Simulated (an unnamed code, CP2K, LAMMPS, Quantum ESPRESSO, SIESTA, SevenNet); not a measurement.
# Amorphous SiO2 (84 atoms): one relaxed cell, several methods

Aim: relax amorphous SiO2 (84 atoms), then compare forces, pressure and levels from several programs at that geometry.

All numbers are calculated, not measured.

### 1. The structure

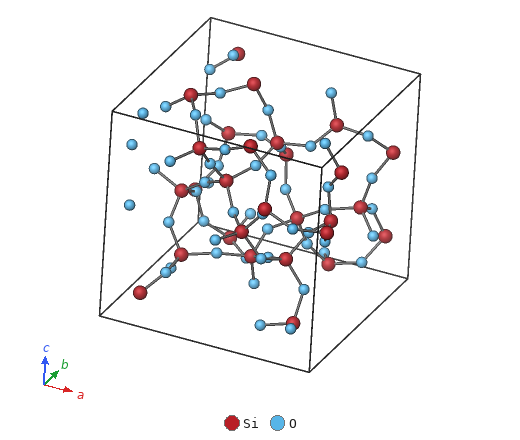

The cell (silicon red, oxygen blue). Bonds to atoms that aren't drawn are left out.

The cell holds 84 atoms (28 Si and 56 O), with edges of 10.83, 10.83 and 10.83 Å. Recipe: 84 atoms (28 Si, 56 O) placed at random at 2.2 g/cm³, melted at 4000 K for 10 ps at fixed volume with the Buckingham and Coulomb pair potential of Guillot and Sator (Geochim. Cosmochim. Acta 71, 1249 (2007)) with the boron terms of Wang et al. (J. Non-Cryst. Solids 498, 294 (2018)). Quenched from 4000 K to 300 K at 100 K/ps and fixed volume, held 5 ps, then minimised at fixed cell. Then the atoms were relaxed with SevenNet 0 in the fixed cell. Then the atoms were relaxed with CP2K double zeta, PBE.

**Experiments to compare with.** A silica glass plate was measured by high-energy x-ray diffraction at 20 K and the Si-O distance was taken from the first PDF peak (“Polyhedral units and network connectivity in calcium aluminosilicate glasses from high-energy x-ray diffraction”, 2000, arxiv:cond-mat/0007490): nearest Si–O distance 1.61 Å; number of O about Si 4. The nearest silicon-silicon distance in amorphous silica was obtained by fitting a symmetric peak to the measured radial distribution (as quoted in “New insights into the origin of the first sharp diffraction peak in amorphous silica from an analysis of chemical and radial ordering”, 2024, arxiv:2403.10632): nearest Si–Si distance 3.08 Å; nearest O–O distance 2.63 Å. The mean Si-O-Si angle was obtained by reanalysing earlier high-energy photon diffraction data in combination with published neutron diffraction data on silica glass (“Bond angle distribution in amorphous germania and silica”, 1996, arxiv:chem-ph/9603004): Si–O–Si angle 148.3 °.

### 2. The relaxation

CP2K double zeta (DZVP-MOLOPT-SR, GTH-PBE potentials, 480 Ry; k-points Γ) took 16 geometry steps and reached its thresholds. It started from the geometry that SevenNet 0 had relaxed.

Hardware: 4 MPI ranks of Arm Neoverse V2, shared host.

```csv
,before,after
energy (meV/atom),0,-1.9
Si-O bonds under 1.95 Å,112 at 1.647 Å,112 at 1.650 Å
```

Atoms moved by 0.02 Å r.m.s. and 0.05 Å at most, with the common shift taken off.

### 3. Local order after relaxation

Density 2.2 g/cm³, 15.12 Å³ an atom.

g(r), total and by pair (bins of 0.2 Å):

```csv
r (Å),total,O-O,O-Si,Si-Si
1.60,5.80,0.00,13.10,0.00
1.80,0.09,0.00,0.21,0.00
2.00,0.03,0.00,0.07,0.00
2.20,0.00,0.00,0.00,0.00
2.40,0.07,0.16,0.00,0.00
2.60,2.12,4.72,0.05,0.00
2.80,1.32,2.80,0.04,0.48
3.00,0.61,0.42,0.04,3.69
3.20,0.77,0.35,0.60,3.16
3.40,0.62,0.45,0.83,0.47
3.60,0.89,0.62,1.35,0.10
3.80,0.99,0.76,1.41,0.26
4.00,0.79,0.51,1.20,0.23
4.20,1.42,0.83,2.17,0.79
4.40,1.12,0.79,1.39,1.39
4.60,0.98,1.29,0.66,0.97
4.80,0.91,1.21,0.64,0.73
5.00,1.23,1.75,0.73,1.13
5.20,1.02,1.27,0.73,1.15
```

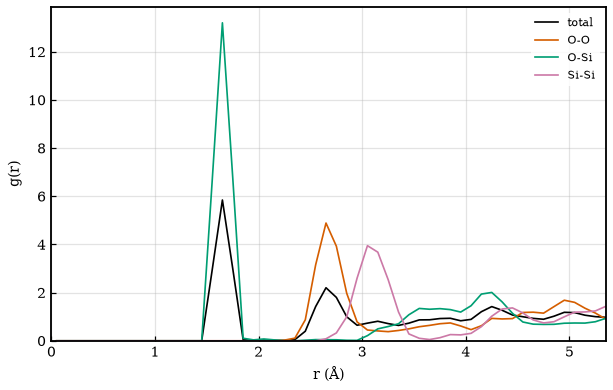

Pair distribution functions, lightly smoothed.

Bonds by pair of elements; cutoffs follow the first minimum of g(r), held within bounds set by covalent radii, and pairs that aren't listed don't count as bonded:

```csv
pair A-B,cutoff (Å),bonds,mean length (Å),spread (Å),shortest (Å),B about A,A about B
O-Si,1.95,112,1.65,0.021,1.61,2,4
```

How many atoms have how many bonded neighbours:

```csv
element,mean,2,4
O,2,56,0
Si,4,0,28
```

Bond angles (no mean is given where the spread exceeds 20°):

```csv
angle,count,mean (°),spread (°)
O-Si-O,168,110,6.8
Si-O-Si,56,144,16.1
```

Oxygen atoms by the number of network formers (Si, P, Ge, B, Al, As, Ga) bound to them:

```csv
network formers bound to O,O atoms,per cent
0,0,0
1,0,0
2,56,100
```

Network units: each former by its oxygen neighbours and how many of them bridge to another former:

```csv
former,O neighbours,bridging O,atoms
Si,4,4,28
```

Rings of the network by King's shortest-path rule, up to 12 atoms, one path for each pair of neighbours; H, halogens, alkali and alkaline-earth atoms are left out, and the last column divides by all other atoms, bonded or not:

```csv
ring size (atoms),rings,per network atom
6,2,0.024
8,5,0.06
10,8,0.095
12,14,0.167
```

Counting bonds as in the table, all O atoms have 2 and all Si atoms have 4 bonded neighbours. The O-Si-O angle averages 110° with a spread of 7°. 100 % of the oxygens bridge two formers (Si) and 0 % are non-bridging. The commonest Si unit has 4 oxygens, 4 of them shared with other formers (28 of 28 atoms). Rings of 12 atoms are the most common (48 % of those counted); sizes run from 6 to 12, where the search stops.

Against the measurements quoted at the start:

```csv
quantity,measured,this cell,difference,method of the measurement
nearest Si–O distance,1.61 Å,1.65 Å,+2.5 %,"high-energy XRD, PDF Gaussian fit"
nearest Si–Si distance,3.08 Å,3.07 Å,-0.3 %,"diffraction, Gaussian radial peak fit"
nearest O–O distance,2.63 Å,2.67 Å,+1.5 %,"diffraction, Gaussian radial peak fit"
number of O about Si,4,4,+0.0 %,"high-energy XRD, PDF Gaussian fit"
Si–O–Si angle,148.3 °,144 °,-3.1 %,"x-ray and neutron diffraction, model fit"
```

The cell differs from the measured distances by up to 2.5 %, neighbour counts by up to 0.0 % and angles by up to 3.1 %. Distances of this cell are positions of the first main peak of g(r), or bond means where the peak is narrow; means over all bonds within a cutoff lie farther out for broad shells. The network descends from the steps of the recipe above, so the comparison tests them together. Our coordination numbers hang on a cutoff, and experiments count neighbours in their own ways.

### 4. The plane-wave reference

Quantum ESPRESSO 7.5: Kohn-Sham DFT, PBE, SSSP efficiency 1.3.0 pseudopotentials, plane waves. Its input for the relaxed cell:

```
&control
  calculation = 'scf'
  pseudo_dir = './pseudo'
  outdir = './tmp'
  disk_io = 'none'
  tprnfor = .true.
  tstress = .true.
/
&system
  ibrav = 0
  nat = 84
  ntyp = 2
  ecutwfc = 60
  ecutrho = 480
  nosym = .true.
  occupations = 'smearing'
  smearing = 'fd'
  degauss = 0.003675
/
&electrons
  conv_thr = 4.2e-07
  electron_maxstep = 100
  mixing_beta = 0.4
  mixing_mode = 'plain'
  diagonalization = 'david'
/
ATOMIC_SPECIES
Si 28.085 Si.upf
O 15.999 O.upf
CELL_PARAMETERS angstrom
10.82880 0.00000 0.00000
0.00000 10.82880 0.00000
0.00000 0.00000 10.82880
ATOMIC_POSITIONS crystal
Si 0.80560 0.23982 0.07658
Si 0.39851 0.59433 0.97096
Si 0.57577 0.15257 0.50027
[... 79 atom lines left out ...]
O 0.60093 0.39640 0.27039
O 0.36212 0.38928 0.22929
K_POINTS gamma
```

Wall time 2.2 min (4 MPI ranks of Arm Neoverse V2, shared host); peak memory 4.2 GiB.

### 5. All levels at this geometry

CPU times are from a shared host and are rough.

```
                level                    basis or training data  k-points  own r.m.s. force (meV/Å)  difference from the reference (meV/Å)  pressure (GPa)  Kohn-Sham gap (eV)  CPU time  memory (GiB)
              QE, PBE   plane waves, SSSP efficiency, 60/480 Ry         Γ                        82                                      -           -3.76                4.66   8.6 min           4.2
CP2K triple zeta, PBE     TZV2P-UZH, GTH-PBE potentials, 600 Ry         Γ                       137                                     87           -5.07                4.65         -             -
      SIESTA DZP, PBE  DZP orbitals, shift 0.01 Ry, mesh 400 Ry         Γ                       148                                    167           -1.37                4.97         -             -
           SevenNet 0        trained on PBE(+U) plane-wave data         -                        95                                     36           -3.96                   -         -             -
```

The gap is the spacing of the highest filled and lowest empty Kohn-Sham level on the mesh; a dash marks partly filled levels, a spacing under 0.15 eV or a method without such levels.

### 6. Outcome

Relaxation in the fixed cell lowers the energy by 2 meV/atom at its own level and moves atoms by up to 0.05 Å. The reference finds an r.m.s. force of 82 meV/Å there and a pressure of -3.76 GPa, at a geometry that CP2K double zeta made. Forces differ from the reference's by 36 meV/Å (SevenNet 0), 87 meV/Å (CP2K triple zeta, PBE) and 167 meV/Å (SIESTA DZP, PBE).

CP2K double zeta is at its own minimum here, so the reference's force is itself a measure of how the two differ. Pressures lie -0.2 GPa (SevenNet 0), -1.3 GPa (CP2K triple zeta, PBE) and +2.4 GPa (SIESTA DZP, PBE) from the reference's. The highest filled and lowest empty levels lie 4.66 eV apart in the reference, against 4.65 eV in CP2K triple zeta, PBE and 4.97 eV in SIESTA DZP, PBE. Counting bonds as in the table, all O atoms have 2 and all Si atoms have 4 bonded neighbours. 100 % of the oxygens bridge two formers (Si) and 0 % are non-bridging.

Caveats: The density was set by the recipe and held. One sample of a disordered cell; defect or tail levels can set the gap. Gaps are read on the mesh, which holds the band edges only if they fold onto it, and semilocal functionals tend to put them under measured ones. The quench rate of 100 K/ps is many orders above laboratory rates, so the cell is likely richer in defects and strain than a real sample. The reference samples only Γ, in a cell whose shortest periodic width is 11 Å. The plane-wave runs aren't exact: their cutoffs and mesh weren't converged further here. SIESTA's automatically made basis is far from complete, and its potentials were converted by us (checked for H, C, O, Si, Ge and Ca alone). Where levels are smeared, the DFT runs use Fermi–Dirac occupations at 580 K (0.05 eV), and energies are free energies.

[Logs are printed without paths, hosts, clocks, repeated set-up lines and the standing remarks that a program may print on its own settings, such as how far it seeks lower states.]

[Hosts, paths, dates, database ids (printed as entryN), source tags and the programs' standing remarks are cut or masked in the printed files.]
